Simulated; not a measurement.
## Single-point calculation of TiSi₂

System: TiSi₂ (Cmcm, 6 atoms in the cell).
Method: DFT, r2SCAN, plane waves, PAW, Ueff = 2 eV on Ti d, no spin polarisation.

The structure derives from a Materials Project entry. Figures and captions count atoms from 1; the log counts them from 0 in places.

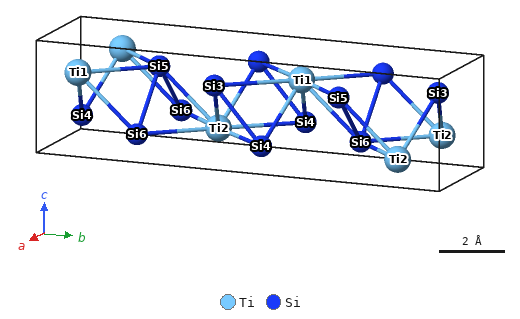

Fig. 1: The input geometry (ball-and-stick view of the cell 2 times as large as that of the calculation, set on its symmetry axes, seen slightly off an axis; atoms are numbered from 1 in the order of the input). An atom can appear more than once, as a periodic image. Near neighbours in the periodic cell (some may lie outside the picture): Ti has 10 Si at 2.58 to 2.81 Å; Si has 2 Si at 2.38 Å and 6 Ti at 2.58 to 2.81 Å; Si has 4 Si at 2.51 Å and 4 Ti at 2.66 Å.

Input
```yaml
crystal:
  lattice:
    - [3.5645615983, 0.0, 0.0]
    - [0.0, 6.9820058057, 0.0]
    - [0.0, -0.8915565607, 3.413917554]
  atoms:
    - { symbol: Ti, position: [0.25, 0.2063450324, 0.1031725162] }
    - { symbol: Ti, position: [0.75, 0.7936549676, 0.8968274838] }
    - { symbol: Si, position: [0.25, 0.8833902639, 0.4416951319] }
    - { symbol: Si, position: [0.75, 0.1166097361, 0.5583048681] }
    - { symbol: Si, position: [0.25, 0.500377032, 0.750188516] }
    - { symbol: Si, position: [0.75, 0.499622968, 0.249811484] }
basis:
  ecutwfc: 500
kpoints:
  mp_grid: { grid: [10, 5, 10], shift: [0.5, 0.5, 0.5] }
hamiltonian:
  xc: r2scan
  hubbard: { sites: [{ species: Ti, l: d, u_eff: 2.0 }], double_counting: amf }
scf:
  occupations: { method: fermi_dirac, width: 0.2 }
output:
  forces: true
  eigenvalues: true
  stress: true
```

Launched with:
```bash
dft run input.yaml --threads 2 --pin off --max-ram 5120MiB --backend cpu --events-out ev --progress --plain --runs-dir out
```

What the program printed
```
Warning: crystal.symmetry: narrowed to the stabiliser of the k-point mesh — unitary ops 8 → 4; excluded 4 operations that carry a point of the 10×5×10 mesh (shift [0.5, 0.5, 0.5]) off the mesh (the run samples exactly the mesh kpoints.mp_grid names, as under crystal.symmetry.detect: false, and its converged state has the mesh's symmetry, not the crystal's; ε∞, the Born charges and the force constants of a linear response (`dielectric:` by the response, `phonons.method: dfpt`) are averaged over those of the crystal's operations that the state keeps within a tolerance, where `mesh_tensors`, `unaveraged_element` or `gamma_mean_max_change_ev_ang2` stands beside them; a row that `dielectric.field_direction` solves alone is averaged likewise, with nothing beside; a Γ-centred mesh of equal divisions is mapped onto itself by every operation and keeps the whole group, as does a half-shifted one under kpoints.further_shifts: images)
Ti: projections on atomic orbitals take those of the free atom [Ne] 3s2 3p6 3d2 4s2, of charge +0.00 (hamiltonian.pseudopotentials.projection_atoms); the dataset's partial waves leave at most 4.1e-7 of an orbital's norm unspanned inside its sphere
Si: projections on atomic orbitals take those of the free atom [Ne] 3s2 3p2, of charge +0.00 (hamiltonian.pseudopotentials.projection_atoms); the dataset's partial waves leave at most 6.1e-8 of an orbital's norm unspanned inside its sphere
band count auto-derived: 28 (N_el = 40.0; filled up to band 20; 26 by the electrons, moments and atoms)
Engine: dft, x86_64-unknown-linux-gnu
Pseudopotentials: kind: paw
Pseudopotential: Ti, paw, valence charge 12, recommended cutoff 500 eV (meta_gga), Ti.paw
Pseudopotential: Si, paw, valence charge 4, recommended cutoff 500 eV (meta_gga), Si.paw
Functional definition: r2SCAN
  parameter k0 = 0.174
  parameter k1 = 0.065
  parameter a1 = 4.9479
  exchange = r2scan_x(k0 = k0, k1 = k1, a1 = a1)
  correlation = r2scan_c
Crystal: 6 atoms, lattice volume = 84.965 Å³
Basis set: ecut = 500 eV, 2175 PW (Γ), exchange–correlation on 108×216×108 points (64 copies of the dense FFT grid, shifted against one another)
Bands: 28, of which v1, the nominal top of the filled ones, is band 20 counted from 1 (19 counted from 0)
Symmetry: 4 space group operations
k-points: 125 of 500
Non-local potential: Ti, projectors of the file, l = 0: 3, l = 1: 2, l = 2: 3, l = 3: 1
Non-local potential: Si, projectors of the file, l = 0: 2, l = 1: 2, l = 2: 2
PAW form: soft (Blöchl's): semilocal exchange-correlation on the pseudo side does not see the compensation charge
PAW frozen core: Ti, regenerated for the run's functional (the file was generated under x = pbe(κ = 0.804, μ = 0.2195149727645171), c = pbe(β = 0.06672455060314922))
PAW frozen core: Si, regenerated for the run's functional (the file was generated under x = pbe(κ = 0.804, μ = 0.2195149727645171), c = pbe(β = 0.06672455060314922))
PAW one-centre angular grid: Ti, 590 points (default); XC on 160 Gauss nodes
PAW one-centre angular grid: Si, 302 points (default); XC on 160 Gauss nodes
Initial density: superposition of atomic densities (chi_scale 0.1, normalization cell, long waves of neutral atoms under a Hubbard term (reshape's long-wave potential 0.03 eV rms, cloud 2.71 Å wide))
Initial wavefunctions: pseudopotential atomic-orbital guess
Functional: x = r2scan, c = r2scan; τ floored in thin density (d = 2e-4 eV/Å³)
SCF iter   1: F=—  HF=-7568.334787 eV  |F-HF|=—  |Δ(HF+E_count)|=         —  Δρ=3.53e-2  dr2=1.77e0  dr2_τ=6.14e-2  ethr=3.10e-3  ⟨swp⟩=6.1  Hψ=17011  notcnv=0
preconditioner: auto → Kerker (q_TF=auto, 2.406 Å⁻¹)  [metal: Δε(μ)=0.004 eV  Ē_g=7.289 eV  σ=0.200 eV  W_gap=0.01  n_scr=18 (ndim 8)  ℏωp=19.7 eV  f_vac=0.000  D(μ)=1.69/eV (n_scr^D=10)]
SCF iter   2: F=—  HF=-7568.503639 eV  |F-HF|=—  |Δ(HF+E_count)|=   1.69e-1  Δρ=2.35e-2  dr2=7.47e-1  dr2_τ=1.93e-3  ethr=3.10e-3  ⟨swp⟩=2.0  Hψ=5016  notcnv=0
SCF iter   3: F=—  HF=-7568.482609 eV  |F-HF|=—  |Δ(HF+E_count)|=   2.10e-2  Δρ=4.08e-3  dr2=2.36e-2  dr2_τ=3.80e-4  ethr=1.87e-3  ⟨swp⟩=2.7  Hψ=5738  notcnv=0
SCF iter   4: F=—  HF=-7568.487477 eV  |F-HF|=—  |Δ(HF+E_count)|=   4.87e-3  Δρ=2.81e-3  dr2=8.54e-3  dr2_τ=5.83e-4  ethr=5.90e-5  ⟨swp⟩=2.1  Hψ=5766  notcnv=0
SCF iter   5: F=—  HF=-7568.487001 eV  |F-HF|=—  |Δ(HF+E_count)|=   4.76e-4  Δρ=8.35e-4  dr2=7.59e-4  dr2_τ=4.48e-5  ethr=2.13e-5  ⟨swp⟩=3.0  Hψ=7107  notcnv=0
SCF iter   6: F=—  HF=-7568.487233 eV  |F-HF|=—  |Δ(HF+E_count)|=   2.32e-4  Δρ=2.69e-4  dr2=8.33e-5  dr2_τ=1.58e-6  ethr=1.90e-6  ⟨swp⟩=2.0  Hψ=4851  notcnv=0
SCF iter   7: F=—  HF=-7568.487281 eV  |F-HF|=—  |Δ(HF+E_count)|=   4.76e-5  Δρ=7.32e-5  dr2=9.01e-6  dr2_τ=1.45e-7  ethr=2.08e-7  ⟨swp⟩=2.0  Hψ=4911  notcnv=0
SCF iter   8: F=—  HF=-7568.487280 eV  |F-HF|=—  |Δ(HF+E_count)|=   2.07e-7  Δρ=1.15e-5  dr2=1.19e-7  dr2_τ=4.15e-9  ethr=2.25e-8  ⟨swp⟩=2.1  Hψ=4257  notcnv=0
SCF iter   9: F=-7568.487280 eV  HF=-7568.487280 eV  |F-HF|=1.48e-9  |Δ(HF+E_count)|=   5.54e-8  Δρ=2.75e-6  dr2=5.87e-9  dr2_τ=3.52e-10  ethr=2.50e-10  ⟨swp⟩=5.4  Hψ=14109  notcnv=0
SCF 1 converged in 9 iterations: F = -7568.487280 eV  dr2 = 5.87e-9
  greatest PAW one-centre occupation: 1.001 electrons in one spin orbital (limit 2), on the Ti atom at site 1 (counted from 0), in its partial waves of l = 1
```

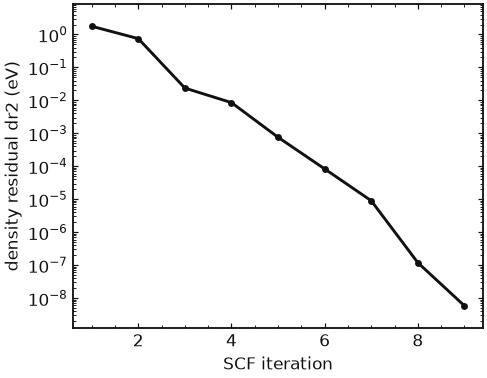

Fig. 2: Convergence of the self-consistent field: density residual dr2 against the SCF iteration. The residual falls at every step.

```
SCF converged after 9 iterations
Free energy (F): -7568.487280 eV
Harris-Foulkes:  -7568.487280 eV  (|F-HF|=1.48e-9)
Internal energy: -7568.268630 eV  (E = F + TS)
E sigma→0 (E₀):  -7568.377955 eV
Entropy (-TS):   -0.218651 eV (-36.442 meV/atom)
Fermi energy:    12.995820 eV
--- Per-component energies (eV) ---
  E_band       = -253.651744
  E_kinetic    = 721.741885
  E_local      = -2060.300836  (includes V_loc(G=0)·N_el)
  E_nonlocal   = 113.592857
  E_hartree    = 896.650296
  E_xc         = -399.375179
  E_vxc        = -476.469622  (∫ρ·V_xc dr)
  E_hubbard    = -0.076419  (on-site DFT+U / exact-exchange correction)
  E_vhub       = -0.152843  (the Hubbard potential's part of the band-sum identity)
  E_paw        = -4192.541969  (= ΣΔE_a)
  E_vpaw       = -372.277390  (= ΣTr[D̂ρ^β])
  E_aug_tail   = 0.000216  (compensation charges beyond the density's cutoff)
  E_vtau       = 26.914261  (kinetic-family band-sum trace: ∫τ·v_τ [+ j·A + Jᵃ·Aᵃ] dr)
  E_ewald      = -2647.146835
  E_core_change = -0.812646  (= ΣΔE_core)
  E_smearing   = -0.218651  (= −TS)
  E_closure    = 0.000000  (closes the sum)
  Σ components = -7568.487280   (vs F -7568.487280, Δ=0.00e0)
DFT+U double counting: amf (around mean field; hamiltonian.hubbard.double_counting)
--- Forces (eV/Å), atoms counted from 1 ---
  atom   1  Ti     0.00000000    -0.00750164    -0.00187877
  atom   2  Ti     0.00000000     0.00750164     0.00187877
  atom   3  Si     0.00000000    -0.06060142    -0.01581985
  atom   4  Si     0.00000000     0.06060142     0.01581985
  atom   5  Si     0.00000000     0.01348994     0.00345426
  atom   6  Si     0.00000000    -0.01348994    -0.00345426
  max |Σ_I F_I| component: 6.94e-18 eV/Å
--- Stress (GPa, compression-positive) ---
        0.321003       0.000000       0.000000
        0.000000       0.229789       0.005361
        0.000000       0.005361       0.211337
  P = ⅓ Tr σ = 0.2540 GPa (2.540 kbar)
--- Band table (eV; the first three rows and the last of 125) ---
  k-point 0: bands = ["-46.1441", "-46.1344", "-21.4652", "-21.3980", "-21.3963", "-21.3837", "-21.3740", "-21.3677", "-0.7237", "1.3800", "4.2821", "8.9437", "9.5237", "9.5941", "9.9866", "10.4252", "10.7219", "11.1027", "11.4950", "13.2622", "13.5571", "13.9148", "14.1033", "14.3899", "14.9937", "15.3597", "15.6108", "16.4655"]
  k-point 1: bands = ["-46.1432", "-46.1336", "-21.4621", "-21.4129", "-21.3971", "-21.3948", "-21.3734", "-21.3665", "-0.4319", "1.3950", "4.7160", "7.7770", "9.0473", "9.4339", "9.7333", "10.0298", "10.7939", "11.4388", "12.0080", "12.9000", "13.3399", "13.9431", "14.1440", "14.6119", "15.0735", "15.5574", "16.0411", "16.4412"]
  k-point 2: bands = ["-46.1418", "-46.1324", "-21.4578", "-21.4368", "-21.4188", "-21.3925", "-21.3720", "-21.3645", "0.1019", "1.5558", "5.2931", "6.2556", "8.2045", "9.4318", "9.5575", "10.1196", "10.5254", "11.6729", "12.2107", "12.3767", "13.2614", "14.0204", "14.2140", "14.5569", "15.3067", "15.7871", "16.1258", "16.1632"]
  k-point 124: bands = ["-46.1321", "-46.1307", "-21.4565", "-21.4541", "-21.4533", "-21.4526", "-21.3890", "-21.3806", "3.3270", "4.0281", "4.6659", "5.0743", "6.2959", "6.8972", "8.3189", "8.9902", "9.3359", "9.6784", "10.3068", "10.5646", "14.8746", "14.9765", "15.2795", "15.3920", "15.6902", "15.8830", "15.9852", "16.0218"]
Occupation matrices written to [file]
```

Key numbers

- outcome: converged
- space group (tolerance 0.01 Å): Cmcm (63)
- electrons treated: 40
- free energy: −7568.4873 eV
- Fermi energy: 12.996 eV
- gap on the k-point mesh: none (metallic)
- pressure: 0.25 GPa
- largest force (length of the vector): 0.063 eV/Å
- hardware: 2 threads of Intel Xeon (Granite Rapids), 32 GiB of memory available, shared host
- wall time: 14 s (CPU time 28 s)
- peak memory: 1 GiB

Settings chosen away from the usual ones: kpoints.mp_grid.shift set to [0.5, 0.5, 0.5]; scf.occupations.method set to fermi_dirac (from gaussian); scf.occupations.width set to 0.2 (from 0.1); hamiltonian.hubbard set to {"sites": [{"species": "Ti", "l": "d", "u_eff": 2.0}], "double_counting": "amf"}. These settings are looser than, or depart from, a standard set-up, so the numbers are not reference values for this system. The program warns: the k-point mesh lowers the symmetry that the run can use.
